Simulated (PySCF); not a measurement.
**CO2 (carbon dioxide): a chain of runs**

Wanted: a structure relaxation (BP86-D3(0)/6-311+G**), then the harmonic vibrations, then a single-point energy (CCSD(T)/def2-SVPD), then the charge distribution (X3LYP-D3(BJ)/cc-pV(T+d)Z) of CO2 (carbon dioxide). The job is set up through a Python script.

Program for the calculation: PySCF 2.14.0.

**The experiment to reproduce.**

CRC Handbook of Chemistry and Physics quotes, for the gas: entropy 51.1 cal/(mol K).

The runs below are set against these values where they give the same quantity.

## (1) The molecule

CO2 has 3 atoms, charge 0, and is taken as a singlet. SMILES: `O=C=O`. All atoms were displaced at random from a relaxed shape. The run starts from this shape.

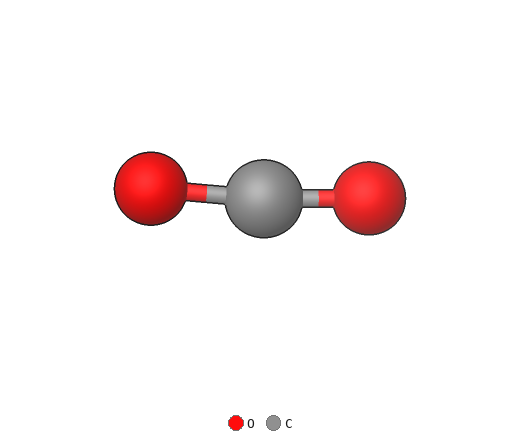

Viewed from a chosen angle; oxygen red, carbon grey.

## (2) A geometry optimisation at BP86-D3(0)/6-311+G(d,p) (run 1)

Input file input.py:

```python
from pyscf import gto, dft
from pyscf.geomopt.geometric_solver import kernel as optimise

system = gto.M(
    atom='''
O        0.341640      -1.121085       0.111038
C       -0.046097      -0.079565       0.026825
O       -0.360547       1.064645      -0.128603
''',
    basis='6-311+g**',
    verbose=3,
    spin=0,
    max_memory=1860,
)

myscf = dft.RKS(system)
myscf.xc = 'bp86'
myscf.disp = 'd3zero'
converged, mol_eq = optimise(myscf, maxsteps=100)
print('converged:', converged)
print(mol_eq.tostring())

myscf.reset(mol_eq)
system = mol_eq
myscf.kernel()
e_tot = myscf.e_tot
print('E(%s) = %.9f' % ('BP86', e_tot))
```

The run is started by

```bash
$ OMP_NUM_THREADS=1 python input.py
```

Log:

```text
maxiter                   100
[... 20 lines left out ...]
> Will converge when all 5 criteria are reached:
[... 16 lines left out ...]
converged SCF energy = -188.646390210178
[... 16 lines left out ...]
converged SCF energy = -188.65422241156
[... 33 lines left out ...]
converged SCF energy = -188.654834758725
[... 26 lines left out ...]
Converged! =D
[... 1 line left out ...]
converged: True
O           0.33976928       -1.15396460        0.12284747
C          -0.02095286       -0.04412626        0.00278096
O          -0.38191583        1.06563991       -0.11712569
converged SCF energy = -188.654835054606
E(BP86) = -188.654835055
```

Run time: 18 s. Hardware: 1 thread of Intel Xeon Platinum 8488C (Sapphire Rapids), shared host; peak memory 0.49 GiB.

The path in brief:

| step | energy from the first frame kept (eV) | largest force (eV/Å) |
| --- | --- | --- |
| 0 | 0.0000 | 8.4316 |
| 1 | -0.2131 | 2.1712 |
| 2 | -0.2294 | 0.2607 |
| 3 | -0.2298 | 0.0263 |
| 4 | -0.2298 | 0.0030 |

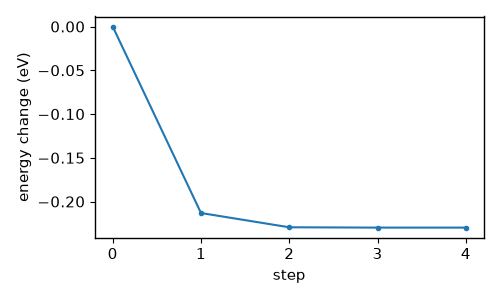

Energy along the run.

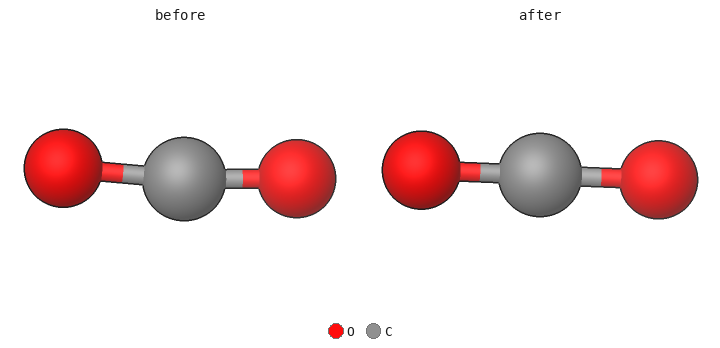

Before and after, at one scale.

After the run. Bond lengths: O1–C2 1.173 Å, C2–O3 1.173 Å. Angles: O1–C2–O3 180.0°.

## (3) Vibrational wavenumbers at BP86-D3(0)/6-311+G(d,p) (run 2)

Input file calc.py:

```python
import numpy
from pyscf import gto, dft, symm
from pyscf.hessian import thermo

system = gto.M(
    atom='''
O    0.000000   0.000000  -1.173143
C    0.000000   0.000000   0.000000
O    0.000000   0.000000   1.173143
''',
    verbose=3,
    basis='6-311+g**',
    max_memory=1860,
)

calc0 = dft.RKS(system, xc='bp86')
calc0.disp = 'd3zero'
calc0.kernel()

energy = calc0.e_tot
print('E(%s) = %.9f' % ('BP86', energy))
hess = calc0.Hessian().kernel()
modes = thermo.harmonic_analysis(system, hess)
print('frequencies (1/cm)', numpy.round(modes['freq_wavenumber'], 1))
symm.geom.TOLERANCE = 1e-3  # for the symmetry number
th = thermo.thermo(calc0, modes['freq_au'], 298.15, 101325)
thermo.dump_thermo(system, th)
```

The run is started by

```bash
$ OMP_NUM_THREADS=1 python calc.py
```

Log:

```text
converged SCF energy = -188.654836729361
E(BP86) = -188.654836729

WARN: DFTD3 does not support analytical Hessian, using finite difference

WARN: Mole.unit (angstrom) is changed to Bohr

frequencies (1/cm) [ 636.6  636.6 1316.3 2356.5]
temperature 298.1500 [K]
pressure 101325.00 [Pa]
Rotational constants [GHz] inf 11.47605 11.47605
Symmetry number 2
Zero-point energy (ZPE) 0.01127 [Eh]   29582.900 [J/mol]
                           tot       elec      trans        rot        vib
Entropy [J/mol/K]       214.205      0.000    155.944     54.883      3.379
Cv [J/mol/K]             29.380      0.000     12.472      8.314      8.594
Cp [J/mol/K]             37.694      0.000     20.786      8.314      8.594
Internal energy [J/mol]                      3718.434   2478.956  30350.724
Internal energy [Eh]   -188.64092  -188.65484
Enthalpy [J/mol]                             6197.391   2478.956  30350.724
Enthalpy [Eh]          -188.63997
Gibbs free energy [J/mol]                  -40297.197 -13884.383  29343.314
Gibbs free energy [Eh] -188.66430
```

It took 21 s on 1 thread of Intel Xeon Platinum 8488C (Sapphire Rapids), shared host; peak memory 0.62 GiB.

## (4) A single-point energy at CCSD(T)/def2-SVPD (run 3)

Input file input.py:

```python
from pyscf import gto, cc

system = gto.Mole()
system.atom = '''
O      0.339769    -1.153965     0.122847
C     -0.020953    -0.044126     0.002781
O     -0.381916     1.065640    -0.117126
'''
system.basis = 'def2-svpd'
system.verbose = 4
system.max_memory = 1860
system.build()

myscf = system.RHF()
myscf.kernel()

mycc = cc.CCSD(myscf)
mycc.kernel()
e_t = mycc.ccsd_t()
e_tot = mycc.e_tot + e_t
print('E = %.10f Eh' % e_tot)
myscf.analyze()
```

The run is started by

```bash
$ OMP_NUM_THREADS=1 python input.py
```

Log:

```text
PySCF version 2.14.0

[INPUT] num. atoms = 3
[INPUT] num. electrons = 22
[INPUT] charge = 0
[INPUT] spin (= nelec alpha-beta = 2S) = 0
[INPUT] symmetry False subgroup None
[INPUT] Mole.unit = angstrom
[INPUT] Symbol           X                Y                Z      unit          X                Y                Z       unit  Magmom
[INPUT]  1 O      0.339769000000  -1.153965000000   0.122847000000 AA    0.642070355617  -2.180677807334   0.232147185224 Bohr   0.0
[INPUT]  2 C     -0.020953000000  -0.044126000000   0.002781000000 AA   -0.039595431488  -0.083386054973   0.005255328352 Bohr   0.0
[INPUT]  3 O     -0.381916000000   1.065640000000  -0.117126000000 AA   -0.721716642589   2.013767747382  -0.221336062066 Bohr   0.0

[... 69 lines left out ...]
CCSD converged
[... 14 lines left out ...]
MO #3   energy= -11.4841857301559  occ= 2
[... 8 lines left out ...]
MO #12  energy= 0.0636556810678872 occ= 0
[... 8 lines left out ...]
MO #21  energy= 0.275257439093784  occ= 0
[... 8 lines left out ...]
MO #30  energy= 0.609620365270347  occ= 0
[... 8 lines left out ...]
MO #39  energy= 0.799977599812917  occ= 0
[... 8 lines left out ...]
MO #48  energy= 1.77529984459285   occ= 0
[... 8 lines left out ...]
MO #57  energy= 3.09569197326353   occ= 0
[... 8 lines left out ...]
MO #66  energy= 4.50363354765505   occ= 0
[... 72 lines left out ...]
Dipole moment(X, Y, Z, Debye):  0.00042,  0.00018, -0.00029
```

Wall time 7.8 s (1 thread of Intel Xeon Platinum 8488C (Sapphire Rapids), shared host); peak memory 0.27 GiB.

## (5) The charge distribution at X3LYP-D3(BJ)/cc-pV(T+d)Z (density fitting) (run 4)

Input file geometry.xyz:

```xyz
3
CO2
O      0.339769    -1.153965     0.122847
C     -0.020953    -0.044126     0.002781
O     -0.381916     1.065640    -0.117126
```

Input file calc.py:

```python
import numpy
from pyscf import gto, scf, dft, lo

mol = gto.M(
    atom='geometry.xyz',
    spin=0,
    verbose=3,
    max_memory=1860,
    charge=0,
    basis='cc-pv(t+d)z',
)

mf = dft.RKS(mol)
mf.xc = 'x3lyp'
mf = mf.density_fit()
mf.disp = 'd3bj'
mf.kernel()

energy = mf.e_tot
print(f'total energy: {energy:.8f} hartree')
mf.analyze()
quad = mf.quad_moment()
occ = mf.mo_coeff[:, mf.mo_occ > 0]
iaos = lo.vec_lowdin(lo.iao.iao(mol, occ), mf.get_ovlp())
c = iaos.T @ mf.get_ovlp() @ occ
pop_iao, q_iao = scf.hf.mulliken_pop(lo.iao.reference_mol(mol), (c * mf.mo_occ[mf.mo_occ > 0]) @ c.T, numpy.eye(c.shape[0]), verbose=0)
print('IAO charges', numpy.round(q_iao, 4))
```

The run is started by

```bash
$ OMP_NUM_THREADS=1 python calc.py
```

Log:

```text
WARN: Even tempered Gaussians are generated as DF auxbasis for  C O

[... 5 lines left out ...]
MO #3   energy= -10.3947533035119  occ= 2
[... 10 lines left out ...]
MO #14  energy= 0.0350320824495318 occ= 0
[... 10 lines left out ...]
MO #25  energy= 0.744801980037166  occ= 0
[... 10 lines left out ...]
MO #36  energy= 1.70376047098737   occ= 0
[... 10 lines left out ...]
MO #47  energy= 2.58155048755671   occ= 0
[... 10 lines left out ...]
MO #58  energy= 3.94442648621874   occ= 0
[... 10 lines left out ...]
MO #69  energy= 5.17906364615681   occ= 0
[... 10 lines left out ...]
MO #80  energy= 6.51232373766917   occ= 0
[... 14 lines left out ...]
Dipole moment(X, Y, Z, Debye):  0.00029,  0.00014, -0.00021
[... 2 lines left out ...]
IAO charges [-0.3511  0.7023 -0.3511]
```

Run time: 3 s. Hardware: 1 thread of Intel Xeon Platinum 8488C (Sapphire Rapids), shared host; peak memory 0.3 GiB.

Atomic charges (e):

| atom | Mulliken | IAO |
| --- | --- | --- |
| O1 | -0.190 | -0.351 |
| C2 | +0.381 | +0.702 |
| O3 | -0.190 | -0.351 |

## (6) What came out

| quantity | value |
| --- | --- |
| run 1, BP86-D3(0)/6-311+G**: total energy at the end | -188.65484 Eh |
| run 1, BP86-D3(0)/6-311+G**: dipole moment | 0.00 D |
| run 1, BP86-D3(0)/6-311+G**: HOMO energy | -9.23 eV |
| run 1, BP86-D3(0)/6-311+G**: LUMO energy | -0.83 eV |
| run 1, BP86-D3(0)/6-311+G**: HOMO–LUMO gap | 8.40 eV |
| run 1, BP86-D3(0)/6-311+G**: dispersion energy | -0.54 kJ/mol |
| run 2, BP86-D3(0)/6-311+G**: lowest harmonic wavenumber | 637 cm⁻¹ |
| run 2, BP86-D3(0)/6-311+G**: highest harmonic wavenumber | 2356 cm⁻¹ |
| run 2, BP86-D3(0)/6-311+G**: zero-point energy | 29.6 kJ/mol |
| run 2, BP86-D3(0)/6-311+G**: ideal-gas entropy at 298.15 K (symmetry number 2 as used) | 51.2 cal/(mol K) |
| run 3, CCSD(T)/def2-SVPD: total energy | -188.02192 Eh |
| run 3, CCSD(T)/def2-SVPD: dipole moment (Hartree–Fock density) | 0.00 D |
| run 3, CCSD(T)/def2-SVPD: HOMO energy (Hartree–Fock orbitals) | -14.94 eV |
| run 3, CCSD(T)/def2-SVPD: LUMO energy (Hartree–Fock orbitals) | 1.73 eV |
| run 3, CCSD(T)/def2-SVPD: HOMO–LUMO gap (Hartree–Fock orbitals) | 16.68 eV |
| run 3, CCSD(T)/def2-SVPD: correlation energy | -527.8 mEh |
| run 3, CCSD(T)/def2-SVPD: (T) correction | -21.20 mEh |
| run 3, CCSD(T)/def2-SVPD: T1 diagnostic | 0.017 |
| run 4, X3LYP-D3(BJ)/cc-pV(T+d)Z: total energy | -188.59499 Eh |
| run 4, X3LYP-D3(BJ)/cc-pV(T+d)Z: dipole moment | 0.00 D |
| run 4, X3LYP-D3(BJ)/cc-pV(T+d)Z: HOMO energy | -10.40 eV |
| run 4, X3LYP-D3(BJ)/cc-pV(T+d)Z: LUMO energy | 0.62 eV |
| run 4, X3LYP-D3(BJ)/cc-pV(T+d)Z: HOMO–LUMO gap | 11.03 eV |
| run 4, X3LYP-D3(BJ)/cc-pV(T+d)Z: dispersion energy | -3.61 kJ/mol |

In words: The optimisation (run 1, BP86-D3(0)/6-311+G**) took 4 steps and changed the energy by -0.230 eV. All 4 modes (run 2, BP86-D3(0)/6-311+G**) are real, so the shape is a minimum at this level. At BP86-D3(0)/6-311+G**: The measured standard entropy (ideal gas, 298.15 K, 1 bar) is 51.1 cal/(mol K) (CRC Handbook of Chemistry and Physics); the computed value is within 0.1 cal/(mol K). The triples (run 3, CCSD(T)/def2-SVPD) make up 4.0 % of the correlation energy. Mulliken charges (run 4, X3LYP-D3(BJ)/cc-pV(T+d)Z) run from -0.19 on O1 to +0.38 on C2; they depend strongly on the basis.
